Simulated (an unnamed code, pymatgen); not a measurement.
# Which functional gets the lattice constants of LaGa₂ right?

LaGa₂ (space group P6/mmm, No. 191), a = 4.309 Å and c = 4.425 Å, as measured (Zeitschrift f\"ur Kristallographie - New Crystal Structures 216, 497 (2001)). The cell and the atoms were relaxed at zero pressure with six functionals in the unnamed code.

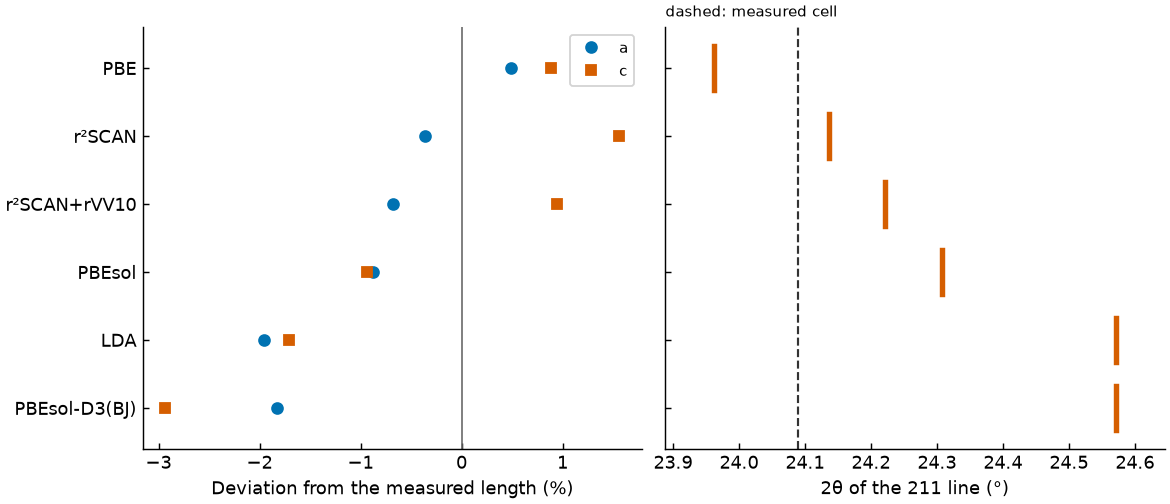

r²SCAN+rVV10 comes closest to the measured volume (−0.4 %); PBEsol-D3(BJ) gives the smallest cell (−6.4 %) and PBE the largest (+1.9 %). LDA, PBEsol and PBE follow in their usual order: LDA binds most strongly, PBE least. The dispersion correction in PBEsol-D3(BJ) makes the cell's volume 3.9 % smaller than with PBEsol alone, most of all along c. In a powder pattern that matters: with Ag Kα radiation (0.5609 Å) the (211) line stands at 24.09° for the measured cell and between 23.96° and 24.57° for the computed ones. The computed cells leave out thermal expansion and zero-point motion, which usually make a real cell slightly larger; it was measured at 293 K.

```
   functional  a (Å)  c (Å)  volume (%)
     measured  4.309  4.425            
PBEsol-D3(BJ)  4.230  4.295        −6.4
          LDA  4.225  4.349        −5.5
       PBEsol  4.271  4.384        −2.7
 r²SCAN+rVV10  4.280  4.467        −0.4
       r²SCAN  4.294  4.494        +0.8
          PBE  4.330  4.464        +1.9
```

Wall times of the underlying runs (LaGa2), all on 4 threads of Arm Neoverse V2, shared host:

| program | run | level | atoms | k-mesh | cutoff | wall time |
| --- | --- | --- | --- | --- | --- | --- |
| pymatgen | X-ray powder pattern | – | – | – | – | 1.5 s |
| unnamed code | cell relaxation | PBEsol | 3 | 9×9×8 | 420 eV | 6.5 s |
| unnamed code | cell relaxation | PBE | 3 | 9×9×8 | 420 eV | 4.9 s |
| unnamed code | cell relaxation | LDA | 3 | 9×9×8 | 420 eV | 5.7 s |
| unnamed code | cell relaxation | r2SCAN | 3 | 9×9×8 | 500 eV | 15 s |
| unnamed code | cell relaxation | r2SCAN+rVV10 | 3 | 9×9×8 | 500 eV | 18 s |
| unnamed code | cell relaxation | PBEsol-D3(BJ) | 3 | 9×9×8 | 420 eV | 7 s |
